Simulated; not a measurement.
# Cost against accuracy in the optics of HfO2, part 2 of 2

How far do the settings move the optical read-outs of HfO2? The cell comes from an older database entry, whose edges can differ from later determinations, mostly by under a per cent.

DFT, PBE, plane-wave PAW, default files, scalar-relativistic, independent-particle optical response without local fields.

So far. Step 4 (Functional LDA): ε∞ goes from 5.06 to 5.23, the least direct gap goes from 4.25 to 4.06 eV, the onset goes from 4.64 to 4.45 eV and the main peak goes from 7.33 to 7.19 eV, at about the same cost. Step 5 (Functional PBEsol): ε∞ goes from 5.06 to 5.17, the least direct gap goes from 4.25 to 4.14 eV, the onset goes from 4.64 to 4.53 eV and the main peak goes from 7.33 to 7.25 eV, at about the same cost.

### 6. Spin-orbit coupling (continued)

Level of this step: DFT, PBE, plane-wave PAW, default files, with spin-orbit coupling, independent-particle optical response without local fields.

The Im ε, E ∥ x has structure finer than the step of the table below, so its rows give means over 1 eV, whole bins alone (the curve runs from 0 to 12 eV). Peaks (eV: height): base run 5.9: 6.90, 7.3: 7.11, 9.8: 6.97; spin-orbit coupling 5.9: 6.87, 7.0: 6.81, 9.8: 6.77.

The runs together, line E ∥ x. Table of Im ε, E ∥ x by photon energy; means over each step:

```tsv
photon energy (eV)	base run	spin-orbit coupling
3	0	0
4	0.00231	0.00273
5	1.46	1.56
6	5.77	5.77
7	6.35	6.27
8	6.11	6.04
9	6.23	6.15
10	6.59	6.50
11	4.94	4.99
```

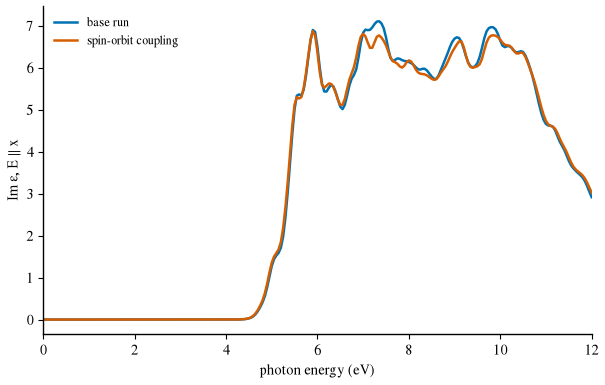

Im ε, E ∥ x, plotted against photon energy.

ε∞ stays at 5.06, the least direct gap hardly moves (4.247 to 4.243 eV), the onset goes from 4.64 to 4.62 eV and the main peak, at 7.33 eV before, now lies at 5.91 eV, at 15 times the base run's time.

### 7. Static response with local fields, r2SCAN

A static field by perturbation theory: the induced potential is included, and the Born charges come with it.

This step: DFT, r2SCAN, plane-wave PAW, default files, scalar-relativistic, static field response by perturbation theory with local fields.

The input, input.yaml:

```yaml
crystal:
  lattice:
    - [5.118, 0.0, 0.0]
    - [0.0, 5.1857, 0.0]
    - [-0.8586630598, 0.0, 5.2138671406]
  atoms:
    - { symbol: Hf, position: [0.2755, 0.4603, 0.708] }
    - { symbol: Hf, position: [0.7245, 0.9603, 0.792] }
    - { symbol: Hf, position: [0.7245, 0.5397, 0.292] }
    - { symbol: Hf, position: [0.2755, 0.0397, 0.208] }
    - { symbol: O, position: [0.0742, 0.1684, 0.8467] }
    - { symbol: O, position: [0.9258, 0.6684, 0.6533] }
    - { symbol: O, position: [0.9258, 0.8316, 0.1533] }
    - { symbol: O, position: [0.0742, 0.3316, 0.3467] }
    - { symbol: O, position: [0.4487, 0.7419, 0.9801] }
    - { symbol: O, position: [0.5513, 0.2419, 0.5199] }
    - { symbol: O, position: [0.5513, 0.2581, 0.0199] }
    - { symbol: O, position: [0.4487, 0.7581, 0.4801] }
kpoints:
  mp_grid: { grid: [4, 4, 4] }
scf:
  occupations: { method: fixed }
hamiltonian:
  xc: r2scan
  pseudopotentials: { kind: paw }
dielectric: {}
```

The run is started by

```sh
$ dft run input.yaml --threads 8 --pin off --max-ram 16384MiB --backend cpu --events-out ev --progress --plain --runs-dir out
```

Numbers of over 12 decimals in the logs are rounded to 6 here.

What it wrote:

```text
[...]
Crystal: 12 atoms, lattice volume = 138.378 Å³
Basis set: ecut = 500 eV, 3541 PW (Γ), exchange–correlation on 160×160×160 points (64 copies of the dense FFT grid, shifted against one another)
Bands: 92, of which v1, the nominal top of the filled ones, is band 76 counted from 1 (75 counted from 0)
[...]
k-points: 36 of 64 (irreducible under 1 space group operation, time reversal used)
[...]
SCF 1 converged in 11 iterations: F = -67505.709840 eV  dr2 = 6.82e-12
[...]
DFPT response loops at Γ: preconditioner auto → none (the input reference at scf.mixing.eps_inf says where Resta's filter doesn't serve); β = 0.50; Broyden in place of MSR1
[...]
Bands: 77, of which v1, the nominal top of the filled ones, is band 76 counted from 1 (75 counted from 0)
k-points: 54 of 216
[...]
SCF 1 converged in 5 iterations: F = -67505.470606 eV  dr2 = 5.57e-8
[...]
SCF converged after 11 iterations
Free energy (F): -67505.709840 eV
[...]
Fermi energy:    13.733666 eV
[...]
ε∞ (high-frequency dielectric tensor):
[...]
solved inside a basis spanned on kpoints, on 6×6×6 k-points, taken by the longest dipole's decay: ε∞ is read to err by 1.5e-2, Z* by 1.5e-1 e (field_mesh: kpoints solves on kpoints); Z* is corrected for what the basis lacks
```

Run time: 4.1 min. Hardware: 8 threads of Arm Neoverse V1, shared host; peak memory 3.5 GiB; 31 min of CPU time.

Read-outs, printed or worked out from the files:

```
electronic dielectric constant ε∞, mean over x, y and z (by symmetry where fewer were run) : 4.537
```

ε∞ with local fields:

```
4.60 0.00 0.13
0.00 4.63 0.00
0.13 0.00 4.38
```

Diagonal elements. Born, by row:

```tsv
atom	Z*xx (e)	Z*yy (e)	Z*zz (e)
Hf1	5.276	5.322	4.85
Hf2	5.276	5.322	4.85
Hf3	5.276	5.322	4.85
Hf4	5.276	5.322	4.85
O5	-2.898	-2.59	-2.294
O6	-2.898	-2.59	-2.294
O7	-2.898	-2.59	-2.294
O8	-2.898	-2.59	-2.294
O9	-2.377	-2.732	-2.556
O10	-2.377	-2.732	-2.556
O11	-2.377	-2.732	-2.556
O12	-2.377	-2.732	-2.556
```

The principal values of the ε∞ with local fields are 4.32, 4.63 and 4.65.

### 8. Cost and result

Missteps, static runs and runs along another axis are left out of this table.

Times are for 8 threads of Arm Neoverse V1, shared host. The series side by side:

```tsv
no.	run	main peak of Im epsilon, first axis (eV)	electronic dielectric constant ε∞, mean over x, y and z (by symmetry where fewer were run)	least direct gap on the mesh (eV)	absorption onset, first axis (α over 10⁴ cm⁻¹, or the direct gap if that lies higher) (eV)	time	memory (GiB)
1	spectrum	7.332	5.058	4.247	4.639	78 s	3.2
2	functional r2SCAN	10.41	4.614	4.753	5.153	1.9 min	3.8
3	functional LDA	7.186	5.234	4.059	4.451	78 s	3.2
4	functional PBEsol	7.249	5.173	4.141	4.533	79 s	3.1
5	spin-orbit coupling	5.907	5.055	4.243	4.624	19 min	7.4
```

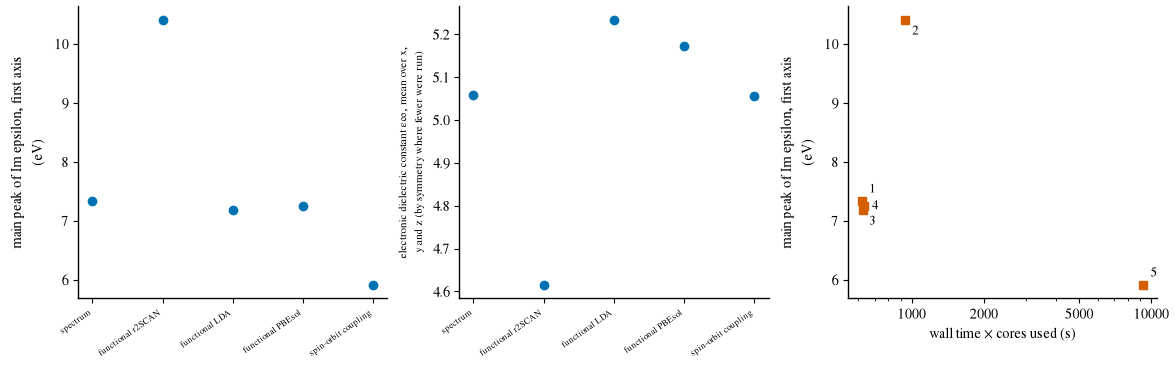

The series as plots; the last panel sets the first result against cost, with the runs numbered as in the table.

### 9. Summary of results

```
electronic dielectric constant ε∞, mean over x, y and z (by symmetry where fewer were run) (independent particles)                     : 5.06
absorption onset, first axis (α over 10⁴ cm⁻¹, or the direct gap if that lies higher)                                                  : 4.64 eV
main peak of Im epsilon, first axis                                                                                                    : 7.33 eV
electronic dielectric constant ε∞, mean over x, y and z (by symmetry where fewer were run) (static response with local fields, r2SCAN) : 4.54
```

ε∞ moves most in “functional r2SCAN” (-9 %), “functional LDA” (+3 %) and “functional PBEsol” (+2 %). It changes by under 1 % in “spin-orbit coupling”. The absorption coefficient passes 10⁴ cm⁻¹ at 4.64 eV, in the ultraviolet, so the visible is passed. In the base spectrum excitons and phonon-assisted transitions are missing, and so are local fields; PBE gaps are as a rule too small, which pulls the onset down and ε∞ up. In the base run ε includes the program's bounded estimate of what the bands above those summed add. Spin-orbit coupling is left out of the base run although heavy atoms are present.

[Logs are printed without paths, hosts, clocks, repeated set-up lines and the standing remarks that a program may print on its own settings, such as how far it seeks lower states.]

[Hosts, paths, dates, database ids (printed as entryN), source tags and the programs' standing remarks are cut or masked in the printed files.]
